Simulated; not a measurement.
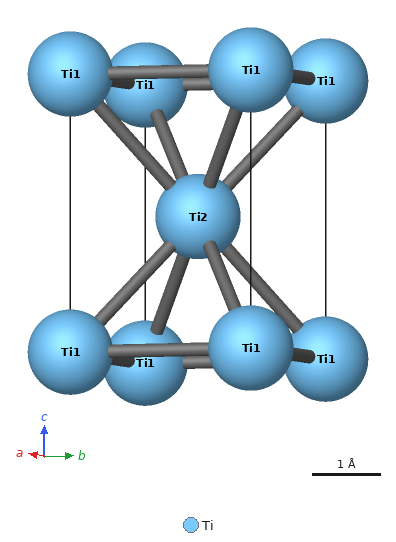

The structure as given in the input (ball-and-stick view of the reduced cell, seen at an oblique angle; atoms are numbered from 1 in the order of the input). An atom can appear more than once, as a periodic image. Near neighbours in the periodic cell (some may lie outside the picture): Ti has 12 Ti at 2.85 to 2.94 Å.

**Single-point calculation, with input and output: Ti**

Ti (2 atoms in the cell), computed with DFT, PBEsol, plane waves, PAW, no spin polarisation.

The structure derives from an entry of the Crystallography Open Database. Figures and captions count atoms from 1; the log counts them from 0 in places.

The input
```yaml
crystal:
  lattice:
    - [4.1565013644, 0.0, 0.002940965]
    - [0.0, 4.1565024049, 0.0]
    - [-2.0768574082, 0.0, 1.9571781645]
  atoms:
    - { symbol: Ti, position: [0.0, 0.0, 0.0] }
    - { symbol: Ti, position: [0.5, 0.5, 0.0] }
  symmetry: { detect: false }
basis:
  ecutwfc: "300 eV"
kpoints:
  mp_grid: { grid: [8, 8, 17] }
hamiltonian:
  xc: pbesol
scf:
  occupations: { method: gaussian, width: 0.1 }
output:
  forces: true
  eigenvalues: true
  stress: true
```

Hardware: 4 threads of Intel Xeon (Sapphire Rapids), 32 GiB of memory available, shared host.

Command:
```bash
dft run input.yaml --threads 4 --pin off --max-ram 10240MiB --backend cpu --events-out ev --progress --plain --runs-dir out
```

The program's output
```
Warning: basis.ecutwfc = 300 eV is below the records' recommended 420 eV, and the density's cutoff is lower with it unless basis.ecutrho_ratio is high enough to keep the records' density cutoff: compare with a run at a higher cutoff
Engine: dft, x86_64-unknown-linux-gnu
Pseudopotentials: kind: paw
Pseudopotential: Ti, paw, valence charge 12, recommended cutoff 420 eV (normal), Ti.paw
Functional definition: PBEsol
  exchange = pbesol_x
  correlation = pbesol_c
Crystal: 2 atoms, lattice volume = 33.839 Å³
Basis set: ecut = 300 eV, 379 PW (Γ), exchange–correlation on 48×48×36 points (8 copies of the dense FFT grid, shifted against one another)
Bands: 16, of which v1, the nominal top of the filled ones, is band 12 counted from 1 (11 counted from 0)
Symmetry: 1 space group operations
k-points: 546 of 1088 (time reversal used)
Non-local potential: Ti, projectors of the file, l = 0: 3, l = 1: 2, l = 2: 3, l = 3: 1
PAW form: soft (Blöchl's): semilocal exchange-correlation on the pseudo side does not see the compensation charge
PAW frozen core: Ti, regenerated for the run's functional, and the local potential with it (the file was generated under x = pbe(κ = 0.804, μ = 0.2195149727645171), c = pbe(β = 0.06672455060314922))
PAW one-centre angular grid: Ti, 590 points (default); XC on 64 Gauss nodes
Initial density: superposition of atomic densities (neutral atoms: chi_scale 0, normalization atom), corrected by the library's trained network
Initial wavefunctions: pseudopotential atomic-orbital guess
Functional: x = pbesol(κ = 0.804, μ = 0.12345679012345678), c = pbesol(β = 0.046)
SCF iter   1: F=—  HF=-4947.410456 eV  |F-HF|=—  |Δ(HF+E_count)|=         —  Δρ=1.07e-2  dr2=2.30e-2  ethr=1.77e-3  ⟨swp⟩=3.5  Hψ=35135  notcnv=0
preconditioner: auto → none  [metal: Δε(μ)=0.004 eV  Ē_g=2.908 eV  σ=0.100 eV  W_gap=0.02  n_scr=6 (ndim 8)  ℏωp=18.1 eV  f_vac=0.000  D(μ)=3.98/eV (n_scr^D=50)  sad-step TF]
SCF iter   2: F=—  HF=-4947.397761 eV  |F-HF|=—  |Δ(HF+E_count)|=   1.27e-2  Δρ=3.54e-3  dr2=1.90e-3  ethr=9.57e-5  ⟨swp⟩=2.9  Hψ=21473  notcnv=0  defer=22
SCF iter   3: F=—  HF=-4947.397265 eV  |F-HF|=—  |Δ(HF+E_count)|=   4.96e-4  Δρ=5.33e-4  dr2=2.12e-5  ethr=7.91e-6  ⟨swp⟩=2.0  Hψ=15368  notcnv=0  defer=22
SCF iter   4: F=—  HF=-4947.397300 eV  |F-HF|=—  |Δ(HF+E_count)|=   3.57e-5  Δρ=2.63e-5  dr2=1.16e-7  ethr=8.83e-8  ⟨swp⟩=2.0  Hψ=10930  notcnv=0  defer=22
iter 5 did not close the SCF: its close was put off for the readings that it lacked (scf_convergence_deferred on its scf_iter line)
SCF iter   5: F=-4947.397300 eV  HF=-4947.397300 eV  |F-HF|=4.16e-10  |Δ(HF+E_count)|=   3.19e-8  Δρ=2.92e-6  dr2=1.49e-9  ethr=4.85e-10  ⟨swp⟩=2.5  Hψ=15528  notcnv=0  defer=22
SCF iter   6: F=-4947.397300 eV  HF=-4947.397300 eV  |F-HF|=9.46e-11  |Δ(HF+E_count)|=  1.56e-10  Δρ=5.70e-7  dr2=1.48e-10  ethr=6.21e-12  ⟨swp⟩=1.1  Hψ=25506  notcnv=0
SCF 1 converged in 6 iterations: F = -4947.397300 eV  dr2 = 1.48e-10
  greatest PAW one-centre occupation: 1.000 electrons in one spin orbital (limit 2), on the Ti atom at site 0 (counted from 0), in its partial waves of l = 1
```

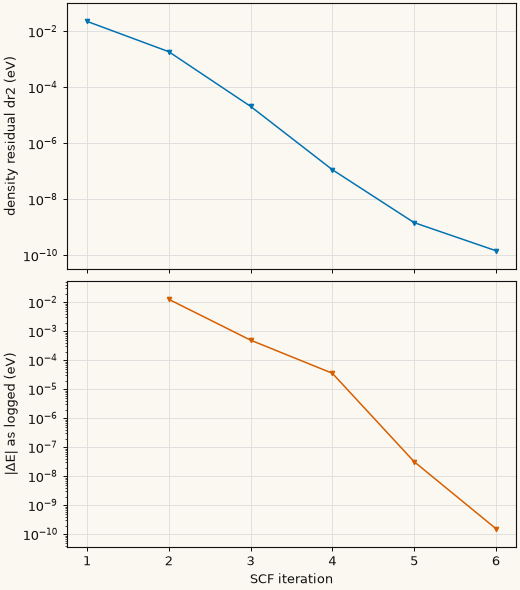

Convergence of the self-consistent field: density residual dr2 and size of the energy change against the SCF iteration. The residual falls at every step.

```
SCF converged after 6 iterations
Free energy (F): -4947.397300 eV
Harris-Foulkes:  -4947.397300 eV  (|F-HF|=9.46e-11)
Internal energy: -4947.377402 eV  (E = F + TS)
E sigma→0 (E₀):  -4947.387351 eV
Entropy (-TS):   -0.019898 eV (-9.949 meV/atom)
Fermi energy:    13.523720 eV
--- Per-component energies (eV) ---
  E_band       = -305.481413
  E_kinetic    = 547.320749
  E_local      = -1598.605037  (includes V_loc(G=0)·N_el)
  E_nonlocal   = 19.426226
  E_hartree    = 657.103990
  E_xc         = -193.827585
  E_vxc        = -243.566695  (∫ρ·V_xc dr)
  E_paw        = -2046.276736  (= ΣΔE_a)
  E_vpaw       = -344.265794  (= ΣTr[D̂ρ^β])
  E_aug_tail   = 0.001218  (compensation charges beyond the density's cutoff)
  E_ewald      = -2332.798996
  E_core_change = 0.278769  (= ΣΔE_core)
  E_smearing   = -0.019898  (= −TS)
  E_closure    = -0.000000  (closes the sum)
  Σ components = -4947.397300   (vs F -4947.397300, Δ=0.00e0)
--- Forces (eV/Å), atoms counted from 1 ---
  atom   1  Ti     0.00000002     0.00001195    -0.00000001
  atom   2  Ti    -0.00000001    -0.00001190    -0.00000002
  max |Σ_I F_I| component: 5.56e-8 eV/Å
--- Stress (GPa, compression-positive) ---
       -2.789221       0.000001       0.003248
        0.000001      -2.969394       0.000003
        0.003247       0.000003       0.109673
  P = ⅓ Tr σ = -1.8830 GPa (-18.830 kbar)
--- Band table (eV; the first three rows and the last of 546) ---
  k-point 0: bands = ["-42.9196", "-42.7462", "-19.5421", "-19.1065", "-19.0425", "-18.8412", "-18.8409", "-18.8315", "7.4093", "10.8596", "11.8603", "14.3186", "14.3189", "14.7980", "15.8624", "16.1379"]
  k-point 1: bands = ["-42.9123", "-42.7468", "-19.5277", "-19.1088", "-19.0656", "-18.8546", "-18.8499", "-18.8493", "7.5750", "10.9826", "11.9055", "14.3960", "14.3963", "14.6594", "15.5837", "15.9115"]
  k-point 2: bands = ["-42.8923", "-42.7464", "-19.4775", "-19.1161", "-19.1137", "-18.9262", "-18.8777", "-18.8773", "8.0553", "11.3288", "12.1133", "14.2817", "14.5944", "14.5945", "14.7257", "15.9975"]
  k-point 545: bands = ["-42.7809", "-42.7809", "-19.5811", "-19.5811", "-18.9724", "-18.9724", "-18.9067", "-18.9067", "10.9160", "10.9160", "14.0770", "14.0770", "14.1566", "14.1566", "14.6318", "14.6318"]
```

Key numbers

```csv
quantity,value
outcome,converged
space group (tolerance 0.01 Å),I4/mmm (139)
electrons treated,24
free energy,−4947.3973 eV
Fermi energy,13.524 eV
gap on the k-point mesh,none (metallic)
pressure,−1.88 GPa
largest force (length of the vector),under 0.001 eV/Å
wall time,2.9 s (CPU time 10 s)
peak memory,0.56 GiB
```

Remarks

Settings chosen away from the usual ones: crystal.symmetry set to {"detect": false}; basis.ecutwfc set to 300 eV (from 420). These settings are looser than, or depart from, a standard set-up, so the numbers are not reference values for this system. The program warns: the cutoff is below the recommended one.
